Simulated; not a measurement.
# 64-atom supercell of zincblende ZnS, part 3 of 3

PAW. The steps go on from the part before.

## (4) r²SCAN on the same atoms

Input file in.yaml:

```yaml
crystal:
  lattice:
    - [10.729125, 0.000000, 0.000000]
    - [0.000000, 10.729125, 0.000000]
    - [0.000000, 0.000000, 10.729125]
  atoms:
    - { symbol: Zn, position: [0.000000, 0.000000, 0.000000] }
    - { symbol: Zn, position: [0.000000, 0.000000, 0.500000] }
    - { symbol: Zn, position: [0.000000, 0.500000, 0.000000] }
    - { symbol: Zn, position: [0.000000, 0.500000, 0.500000] }
    - { symbol: Zn, position: [0.500000, 0.000000, 0.000000] }
    - { symbol: Zn, position: [0.500000, 0.000000, 0.500000] }
    - { symbol: Zn, position: [0.500000, 0.500000, 0.000000] }
    - { symbol: Zn, position: [0.500000, 0.500000, 0.500000] }
    - { symbol: Zn, position: [0.250000, 0.250000, 0.000000] }
    - { symbol: Zn, position: [0.250000, 0.250000, 0.500000] }
    - { symbol: Zn, position: [0.250000, 0.750000, 0.000000] }
    - { symbol: Zn, position: [0.250000, 0.750000, 0.500000] }
    - { symbol: Zn, position: [0.750000, 0.250000, 0.000000] }
    - { symbol: Zn, position: [0.750000, 0.250000, 0.500000] }
    - { symbol: Zn, position: [0.750000, 0.750000, 0.000000] }
    - { symbol: Zn, position: [0.750000, 0.750000, 0.500000] }
    - { symbol: Zn, position: [0.250000, 0.000000, 0.250000] }
    - { symbol: Zn, position: [0.250000, 0.000000, 0.750000] }
    - { symbol: Zn, position: [0.250000, 0.500000, 0.250000] }
    - { symbol: Zn, position: [0.250000, 0.500000, 0.750000] }
    - { symbol: Zn, position: [0.750000, 0.000000, 0.250000] }
    - { symbol: Zn, position: [0.750000, 0.000000, 0.750000] }
    - { symbol: Zn, position: [0.750000, 0.500000, 0.250000] }
    - { symbol: Zn, position: [0.750000, 0.500000, 0.750000] }
    - { symbol: Zn, position: [0.000000, 0.250000, 0.250000] }
    - { symbol: Zn, position: [0.000000, 0.250000, 0.750000] }
    - { symbol: Zn, position: [0.000000, 0.750000, 0.250000] }
    - { symbol: Zn, position: [0.000000, 0.750000, 0.750000] }
    - { symbol: Zn, position: [0.500000, 0.250000, 0.250000] }
    - { symbol: Zn, position: [0.500000, 0.250000, 0.750000] }
    - { symbol: Zn, position: [0.500000, 0.750000, 0.250000] }
    - { symbol: Zn, position: [0.500000, 0.750000, 0.750000] }
    - { symbol: S, position: [0.125000, 0.125000, 0.125000] }
    - { symbol: S, position: [0.125000, 0.125000, 0.625000] }
    - { symbol: S, position: [0.125000, 0.625000, 0.125000] }
    - { symbol: S, position: [0.125000, 0.625000, 0.625000] }
    - { symbol: S, position: [0.625000, 0.125000, 0.125000] }
    - { symbol: S, position: [0.625000, 0.125000, 0.625000] }
    - { symbol: S, position: [0.625000, 0.625000, 0.125000] }
    - { symbol: S, position: [0.625000, 0.625000, 0.625000] }
    - { symbol: S, position: [0.375000, 0.375000, 0.125000] }
    - { symbol: S, position: [0.375000, 0.375000, 0.625000] }
    - { symbol: S, position: [0.375000, 0.875000, 0.125000] }
    - { symbol: S, position: [0.375000, 0.875000, 0.625000] }
    - { symbol: S, position: [0.875000, 0.375000, 0.125000] }
    - { symbol: S, position: [0.875000, 0.375000, 0.625000] }
    - { symbol: S, position: [0.875000, 0.875000, 0.125000] }
    - { symbol: S, position: [0.875000, 0.875000, 0.625000] }
    - { symbol: S, position: [0.375000, 0.125000, 0.375000] }
    - { symbol: S, position: [0.375000, 0.125000, 0.875000] }
    - { symbol: S, position: [0.375000, 0.625000, 0.375000] }
    - { symbol: S, position: [0.375000, 0.625000, 0.875000] }
    - { symbol: S, position: [0.875000, 0.125000, 0.375000] }
    - { symbol: S, position: [0.875000, 0.125000, 0.875000] }
    - { symbol: S, position: [0.875000, 0.625000, 0.375000] }
    - { symbol: S, position: [0.875000, 0.625000, 0.875000] }
    - { symbol: S, position: [0.125000, 0.375000, 0.375000] }
    - { symbol: S, position: [0.125000, 0.375000, 0.875000] }
    - { symbol: S, position: [0.125000, 0.875000, 0.375000] }
    - { symbol: S, position: [0.125000, 0.875000, 0.875000] }
    - { symbol: S, position: [0.625000, 0.375000, 0.375000] }
    - { symbol: S, position: [0.625000, 0.375000, 0.875000] }
    - { symbol: S, position: [0.625000, 0.875000, 0.375000] }
    - { symbol: S, position: [0.625000, 0.875000, 0.875000] }
kpoints:
  mp_grid: { grid: [1, 1, 1] }
hamiltonian:
  xc: r2scan
scf:
  occupations: { method: fermi_dirac, width: 0.01 }
output:
  forces: true
  eigenvalues: true
  populations: true
  eigenstates: { kpoints: [[0, 0, 0]], e_range: [-6.0, 6.0], localisation: true }
```

The program printed:

```text
Pseudopotentials: kind: paw
Functional definition: r2SCAN
  parameter k0 = 0.174
  parameter k1 = 0.065
  parameter a1 = 4.9479
  exchange = r2scan_x(k0 = k0, k1 = k1, a1 = a1)
  correlation = r2scan_c
Crystal: 64 atoms, lattice volume = 1235.074 Å³
Basis set: ecut = 500 eV, 31439 PW (Γ), exchange–correlation on 320×320×320 points (64 copies of the dense FFT grid, shifted against one another)
Bands: 352, of which v1, the nominal top of the filled ones, is band 288 counted from 1 (287 counted from 0)
Symmetry: 768 space group operations
Space group: F-43m (ITA 216), of the structure as read, at distance tolerance 1.1e-4 Å
k-points: 1
Non-local potential: Zn, projectors of the file, l = 0: 2, l = 1: 2, l = 2: 3, l = 3: 1
Non-local potential: S, projectors of the file, l = 0: 2, l = 1: 2, l = 2: 2
PAW form: soft (Blöchl's): semilocal exchange-correlation on the pseudo side does not see the compensation charge
PAW frozen core: Zn, regenerated for the run's functional (the file was generated under x = pbe(κ = 0.804, μ = 0.2195149727645171), c = pbe(β = 0.06672455060314922))
PAW frozen core: S, regenerated for the run's functional (the file was generated under x = pbe(κ = 0.804, μ = 0.2195149727645171), c = pbe(β = 0.06672455060314922))
PAW one-centre angular grid: Zn, 590 points (default); XC on 261 of its mesh's 2673 points in the sphere
PAW one-centre angular grid: S, 302 points (default); XC on 160 Gauss nodes
Initial density: superposition of atomic densities (neutral atoms: chi_scale 0, normalization atom), corrected by the library's trained network
Initial wavefunctions: pseudopotential atomic-orbital guess
Functional: x = r2scan, c = r2scan; τ floored in thin density (d = 2e-4 eV/Å³)
SCF iter   1: F=—  HF=-135468.864272 eV  |F-HF|=—  |Δ(HF+E_count)|=         —  Δρ=1.57e-2  dr2=1.47e0  dr2_τ=2.46e-1  ethr=1.77e-3  ⟨swp⟩=5.0  Hψ=1402  notcnv=0  defer=40
preconditioner: auto → Resta (q_TF=auto, 2.403 Å⁻¹)  ε∞=5.7  [insulator: Δε(μ)=2.750 eV  Ē_g=11.663 eV  σ=0.010 eV  W_gap=1.00  n_scr=256 (ndim 8)  ℏωp=25.4 eV  f_vac=0.023  D(μ)=0.00/eV (n_scr^D=0)  ε∞_Penn≈5.7]
SCF iter   2: F=—  HF=-135468.917334 eV  |F-HF|=—  |Δ(HF+E_count)|=   5.31e-2  Δρ=2.65e-3  dr2=5.71e-2  dr2_τ=8.37e-3  ethr=2.54e-4  ⟨swp⟩=3.0  Hψ=677  notcnv=0  defer=56
SCF iter   3: F=—  HF=-135468.873366 eV  |F-HF|=—  |Δ(HF+E_count)|=   4.40e-2  Δρ=3.48e-3  dr2=7.18e-2  dr2_τ=4.51e-4  ethr=9.91e-6  ⟨swp⟩=3.0  Hψ=567  notcnv=0  defer=56
SCF iter   4: F=—  HF=-135468.869098 eV  |F-HF|=—  |Δ(HF+E_count)|=   4.27e-3  Δρ=7.29e-4  dr2=3.58e-3  dr2_τ=1.39e-4  ethr=9.91e-6  ⟨swp⟩=2.0  Hψ=486  notcnv=0  defer=56
SCF iter   5: F=—  HF=-135468.869845 eV  |F-HF|=—  |Δ(HF+E_count)|=   7.47e-4  Δρ=1.81e-4  dr2=3.08e-4  dr2_τ=8.64e-6  ethr=6.21e-7  ⟨swp⟩=2.0  Hψ=581  notcnv=0  defer=56
SCF iter   6: F=—  HF=-135468.868171 eV  |F-HF|=—  |Δ(HF+E_count)|=   1.67e-3  Δρ=5.13e-5  dr2=2.44e-5  dr2_τ=9.20e-8  ethr=5.35e-8  ⟨swp⟩=2.0  Hψ=584  notcnv=0  defer=56
SCF iter   7: F=—  HF=-135468.868741 eV  |F-HF|=—  |Δ(HF+E_count)|=   5.70e-4  Δρ=6.52e-6  dr2=6.67e-7  dr2_τ=8.81e-9  ethr=4.24e-9  ⟨swp⟩=3.0  Hψ=652  notcnv=0  defer=56
SCF iter   8: F=-135468.868741 eV  HF=-135468.868741 eV  |F-HF|=2.41e-8  |Δ(HF+E_count)|=   2.59e-7  Δρ=2.08e-6  dr2=4.36e-8  dr2_τ=1.05e-9  ethr=1.74e-11  ⟨swp⟩=19.0  Hψ=2158  notcnv=0
SCF 1 converged in 8 iterations: F = -135468.868741 eV  dr2 = 4.36e-8
NSCF: frozen V_eff on 1 k-points
SCF converged after 8 iterations
Free energy (F): -135468.868741 eV
Harris-Foulkes:  -135468.868741 eV  (|F-HF|=2.41e-8)
Internal energy: -135468.868741 eV  (E = F + TS)
E sigma→0 (E₀):  -135468.868741 eV
Fermi energy:    7.206419 eV
--- Per-component energies (eV) ---
  E_band       = 48.064627
  E_kinetic    = 7621.964481
  E_local      = -65042.762696  (includes V_loc(G=0)·N_el)
  E_nonlocal   = 20689.797910
  E_hartree    = 27303.643999
  E_xc         = -6913.858049
  E_vxc        = -4755.059808  (∫ρ·V_xc dr)
  E_paw        = -78715.304494  (= ΣΔE_a)
  E_vpaw       = -13308.144898  (= ΣTr[D̂ρ^β])
  E_aug_tail   = -0.001794  (compensation charges beyond the density's cutoff)
  E_vtau       = 234.961956  (kinetic-family band-sum trace: ∫τ·v_τ [+ j·A + Jᵃ·Aᵃ] dr)
  E_ewald      = -40402.991762
  E_core_change = -9.356335  (= ΣΔE_core)
  E_smearing   = -0.000000  (= −TS)
  E_closure    = 0.000000  (closes the sum)
  Σ components = -135468.868741   (vs F -135468.868741, Δ=0.00e0)
--- Forces (eV/Å), atoms counted from 1 ---
  atom   1  Zn     0.00000000     0.00000000    -0.00000000
  atom   2  Zn     0.00000000    -0.00000000     0.00000000
  atom   3  Zn     0.00000000    -0.00000000     0.00000000
  atom   4  Zn    -0.00000000     0.00000000     0.00000000
  atom   5  Zn    -0.00000000    -0.00000000    -0.00000000
  atom   6  Zn    -0.00000000    -0.00000000    -0.00000000
  atom   7  Zn     0.00000000    -0.00000000    -0.00000000
  atom   8  Zn    -0.00000000    -0.00000000    -0.00000000
  atom   9  Zn     0.00000000    -0.00000000     0.00000000
  atom  10  Zn     0.00000000    -0.00000000     0.00000000
  atom  11  Zn     0.00000000    -0.00000000    -0.00000000
  atom  12  Zn     0.00000000     0.00000000     0.00000000
  atom  13  Zn     0.00000000    -0.00000000    -0.00000000
  atom  14  Zn     0.00000000    -0.00000000     0.00000000
  atom  15  Zn     0.00000000    -0.00000000    -0.00000000
  atom  16  Zn     0.00000000    -0.00000000    -0.00000000
  atom  17  Zn     0.00000000    -0.00000000    -0.00000000
  atom  18  Zn     0.00000000    -0.00000000    -0.00000000
  atom  19  Zn     0.00000000    -0.00000000    -0.00000000
  atom  20  Zn     0.00000000    -0.00000000    -0.00000000
  atom  21  Zn    -0.00000000     0.00000000    -0.00000000
  atom  22  Zn    -0.00000000    -0.00000000    -0.00000000
  atom  23  Zn     0.00000000     0.00000000     0.00000000
  atom  24  Zn     0.00000000    -0.00000000    -0.00000000
  atom  25  Zn     0.00000000    -0.00000000     0.00000000
  atom  26  Zn     0.00000000    -0.00000000     0.00000000
  atom  27  Zn     0.00000000     0.00000000     0.00000000
  atom  28  Zn    -0.00000000     0.00000000     0.00000000
  atom  29  Zn     0.00000000    -0.00000000     0.00000000
  atom  30  Zn     0.00000000    -0.00000000     0.00000000
  atom  31  Zn    -0.00000000    -0.00000000    -0.00000000
  atom  32  Zn    -0.00000000    -0.00000000     0.00000000
  atom  33  S     -0.00000000    -0.00000000     0.00000000
  atom  34  S     -0.00000000    -0.00000000     0.00000000
  atom  35  S     -0.00000000    -0.00000000     0.00000000
  atom  36  S     -0.00000000    -0.00000000     0.00000000
  atom  37  S     -0.00000000    -0.00000000     0.00000000
  atom  38  S     -0.00000000    -0.00000000     0.00000000
  atom  39  S     -0.00000000    -0.00000000    -0.00000000
  atom  40  S     -0.00000000    -0.00000000    -0.00000000
  atom  41  S     -0.00000000    -0.00000000     0.00000000
  atom  42  S     -0.00000000     0.00000000    -0.00000000
  atom  43  S     -0.00000000    -0.00000000     0.00000000
  atom  44  S     -0.00000000    -0.00000000    -0.00000000
  atom  45  S     -0.00000000     0.00000000     0.00000000
  atom  46  S     -0.00000000    -0.00000000    -0.00000000
  atom  47  S     -0.00000000    -0.00000000     0.00000000
  atom  48  S     -0.00000000    -0.00000000     0.00000000
  atom  49  S      0.00000000    -0.00000000     0.00000000
  atom  50  S     -0.00000000    -0.00000000     0.00000000
  atom  51  S     -0.00000000    -0.00000000     0.00000000
  atom  52  S     -0.00000000    -0.00000000     0.00000000
  atom  53  S     -0.00000000    -0.00000000     0.00000000
  atom  54  S     -0.00000000    -0.00000000     0.00000000
  atom  55  S     -0.00000000    -0.00000000     0.00000000
  atom  56  S     -0.00000000    -0.00000000    -0.00000000
  atom  57  S     -0.00000000    -0.00000000    -0.00000000
  atom  58  S     -0.00000000    -0.00000000    -0.00000000
  atom  59  S     -0.00000000    -0.00000000    -0.00000000
  atom  60  S     -0.00000000    -0.00000000    -0.00000000
  atom  61  S     -0.00000000    -0.00000000     0.00000000
  atom  62  S     -0.00000000    -0.00000000    -0.00000000
  atom  63  S     -0.00000000    -0.00000000     0.00000000
  atom  64  S     -0.00000000    -0.00000000    -0.00000000
  max |Σ_I F_I| component: 1.18e-23 eV/Å
--- Band table (eV) ---
  k-point 0: bands = ["-8.0134", "-7.4120", "-7.4120", "-7.4120", "-7.4120", "-7.4120", "-7.4120", "-7.0499", "-7.0499", "-7.0499", "-7.0499", "-7.0499", "-7.0499", "-7.0499", "-7.0499", "-7.0499", "-7.0499", "-7.0499", "-7.0499", "-7.0212", "-7.0212", "-7.0212", "-7.0212", "-6.6862", "-6.6862", "-6.6862", "-6.6797", "-6.6797", "-6.6797", "-6.6797", "-6.6797", "-6.6797", "-0.8359", "-0.8359", "-0.8359", "-0.8359", "-0.8359", "-0.8359", "-0.8092", "-0.8092", "-0.8092", "-0.7858", "-0.7858", "-0.7858", "-0.6568", "-0.6568", "-0.6568", "-0.6568", "-0.6568", "-0.6568", "-0.6568", "-0.6568", "-0.6477", "-0.6477", "-0.6477", "-0.6477", "-0.6477", "-0.6477", "-0.6477", "-0.6477", "-0.6477", "-0.6477", "-0.6477", "-0.6477", "-0.6399", "-0.6399", "-0.6399", "-0.6399", "-0.6399", "-0.6399", "-0.6254", "-0.6254", "-0.6254", "-0.6254", "-0.6254", "-0.6254", "-0.6254", "-0.6254", "-0.6254", "-0.6254", "-0.6254", "-0.6254", "-0.6129", "-0.6129", "-0.6129", "-0.6129", "-0.6129", "-0.6129", "-0.6129", "-0.6129", "-0.6129", "-0.6129", "-0.6129", "-0.6129", "-0.4791", "-0.4791", "-0.4791", "-0.4791", "-0.4791", "-0.4791", "-0.4791", "-0.4791", "-0.4791", "-0.4791", "-0.4791", "-0.4791", "-0.4684", "-0.4684", "-0.4684", "-0.4684", "-0.4684", "-0.4684", "-0.4074", "-0.4074", "-0.4074", "-0.4074", "-0.4074", "-0.4074", "-0.2914", "-0.2914", "-0.2914", "-0.2914", "-0.2914", "-0.2914", "-0.2657", "-0.2657", "-0.2657", "-0.2657", "-0.2657", "-0.2657", "-0.2634", "-0.2634", "-0.2634", "-0.2634", "-0.2634", "-0.2634", "-0.2372", "-0.2372", "-0.2372", "-0.2372", "-0.2372", "-0.2372", "-0.2372", "-0.2372", "-0.2372", "-0.2372", "-0.2372", "-0.2372", "-0.2216", "-0.2216", "-0.1894", "-0.1894", "-0.1894", "-0.1894", "-0.1894", "-0.1894", "-0.1894", "-0.1894", "-0.1805", "-0.1805", "-0.1805", "-0.1805", "-0.1805", "-0.1805", "-0.1597", "-0.1597", "-0.1597", "-0.1597", "-0.1597", "-0.1597", "-0.1597", "-0.1597", "-0.1597", "-0.1597", "-0.1597", "-0.1597", "-0.1395", "-0.1395", "-0.1395", "-0.0113", "-0.0113", "-0.0113", "-0.0113", "0.0072", "0.0072", "0.0072", "0.2036", "0.2036", "0.2036", "0.2036", "0.2036", "0.2036", "0.2677", "0.2677", "0.2677", "0.2677", "1.0653", "1.0653", "1.0653", "1.0653", "1.0653", "1.0653", "1.1053", "1.1053", "1.1053", "1.7364", "1.7364", "1.7364", "1.7364", "1.7364", "1.7364", "1.7364", "1.7364", "1.7364", "1.7364", "1.7364", "1.7364", "2.8964", "2.8964", "2.8964", "2.8964", "2.8964", "2.8964", "2.9404", "2.9404", "2.9404", "2.9404", "2.9404", "2.9404", "3.1710", "3.1710", "3.1710", "3.1710", "3.1710", "3.1710", "3.1710", "3.1710", "3.1710", "3.1710", "3.1710", "3.1710", "3.2278", "3.2278", "3.2278", "3.2278", "3.2278", "3.2278", "3.4523", "3.4523", "3.4523", "3.4523", "3.4523", "3.4523", "4.5066", "4.5066", "4.5066", "4.5066", "4.5066", "4.5066", "4.5066", "4.5066", "4.5066", "4.5066", "4.5066", "4.5066", "4.8595", "4.8595", "4.8595", "4.8595", "4.8595", "4.8595", "4.8595", "4.8595", "4.8595", "4.8595", "4.8595", "4.8595", "4.8985", "4.8985", "4.8985", "4.8985", "4.8985", "4.8985", "4.8985", "4.8985", "5.8221", "5.8221", "5.8221", "8.5798", "9.4785", "9.4785", "9.4785", "9.6613", "9.6613", "9.6613", "9.6613", "10.2770", "10.2770", "10.2770", "10.6918", "10.6918", "10.6918", "10.6918", "10.6918", "10.6918", "10.9287", "10.9287", "10.9287", "10.9287", "10.9287", "10.9287", "11.2273", "11.2273", "11.2273", "11.2273", "11.2273", "11.2273", "11.2273", "11.2273", "11.2273", "11.2273", "11.2273", "11.2273", "11.8384", "11.8384", "11.8384", "11.8384", "11.8384", "11.8384", "12.4936", "12.4936", "12.4936", "12.4936", "12.4936", "12.4936", "12.6616", "12.6616", "12.6616", "12.9524", "12.9524", "12.9524", "12.9524", "12.9524", "12.9524", "12.9524", "12.9524", "12.9524", "12.9524", "12.9524", "12.9524", "13.1550", "13.1550"]
--- Löwdin populations: 64 sites ---
  site symbol       q [e]
     0     Zn     10.6842
     1     Zn     10.6842
     2     Zn     10.6842
     3     Zn     10.6842
     4     Zn     10.6842
     5     Zn     10.6842
     6     Zn     10.6842
     7     Zn     10.6842
     8     Zn     10.6842
     9     Zn     10.6842
    10     Zn     10.6842
    11     Zn     10.6842
    12     Zn     10.6842
    13     Zn     10.6842
    14     Zn     10.6842
    15     Zn     10.6842
    16     Zn     10.6842
    17     Zn     10.6842
    18     Zn     10.6842
    19     Zn     10.6842
    20     Zn     10.6842
    21     Zn     10.6842
    22     Zn     10.6842
    23     Zn     10.6842
    24     Zn     10.6842
    25     Zn     10.6842
    26     Zn     10.6842
    27     Zn     10.6842
    28     Zn     10.6842
    29     Zn     10.6842
    30     Zn     10.6842
    31     Zn     10.6842
    32      S      7.1284
    33      S      7.1284
    34      S      7.1284
    35      S      7.1284
    36      S      7.1284
    37      S      7.1284
    38      S      7.1284
    39      S      7.1284
    40      S      7.1284
    41      S      7.1284
    42      S      7.1284
    43      S      7.1284
    44      S      7.1284
    45      S      7.1284
    46      S      7.1284
    47      S      7.1284
    48      S      7.1284
    49      S      7.1284
    50      S      7.1284
    51      S      7.1284
    52      S      7.1284
    53      S      7.1284
    54      S      7.1284
    55      S      7.1284
    56      S      7.1284
    57      S      7.1284
    58      S      7.1284
    59      S      7.1284
    60      S      7.1284
    61      S      7.1284
    62      S      7.1284
    63      S      7.1284
  spilling = 0.010410 (of n_electrons = 576.000000)
```

Wall time 5.6 s (1 × data-centre GPU with 8 threads, shared host); peak host memory 3.4 GiB.

At the Γ point alone the filled levels end at 5.822 eV and the empty ones begin at 8.580 eV, a spacing of 2.76 eV.

Frontier states and how far they spread:

```
level (eV)  spin  filling  atoms sharing it  main element  its share  largest atom
      0.00  both     2.00              49.8             S       0.77             –
      0.00  both     2.00              49.8             S       0.77             –
      0.00  both     2.00              49.8             S       0.77             –
      2.76  both     0.00              61.8            Zn       0.59             –
```

The forces are under 0.005 eV/Å at this level too; no stress was asked, so this says nothing of the cell.

## (5) What came out

This closing draws on all 3 parts. Changes of volume or cell count from the first structure of part 1.

```
             level         time   k points  top filled to lowest empty (eV)  energy (eV/atom)  pressure (GPa)
PBEsol, relaxation  5.1 s (GPU)  (½, ½, ½)                             3.90        -2083.6960            0.00
             HSE06   35 s (GPU)          Γ                             3.46        -2111.6758               -
            r²SCAN  5.6 s (GPU)          Γ                             2.76        -2116.7011               -
```

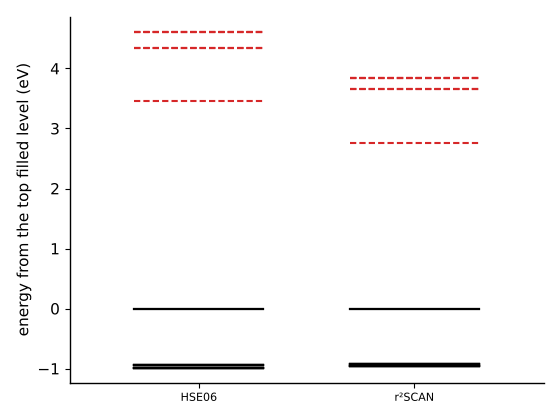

Levels near the gap by HSE06, r²SCAN: filled black, empty red and dashed.

| quantity | value |
| --- | --- |
| relaxation | 4 recorded steps, 0.01 eV gained |
| largest shift | 0.00 Å |
| relaxed cell | a = 10.729 Å, b = 10.729 Å, c = 10.729 Å, α = 90.00°, β = 90.00°, γ = 90.00° |

**Reading.** Relaxation gains 0.01 eV and leaves the fractional positions as they were, while the volume changes by +0.5 %. At the same k points, r²SCAN gives a spacing 0.70 eV smaller than the 3.46 eV of HSE06. Rows on different k points differ by sampling as well as by level. Measured gap of Zn32S32: 3.85 eV (direct; 19 K; quoted in “Electronic, vibrational, and thermodynamic properties of ZnS (zincblende and rocksalt structure)”, 2009, arxiv:0911.5022). HSE06 gives 3.46 eV (-10.2 %). Other levels miss it by -28 % (r²SCAN). The calculated gaps hold no lattice vibrations or excitons. The HSE06 single point took about 6.3 times as long as the r²SCAN one on the same kind of device. With one k point the spacing samples only the states that fold onto it, so it can exceed the gap over the zone.
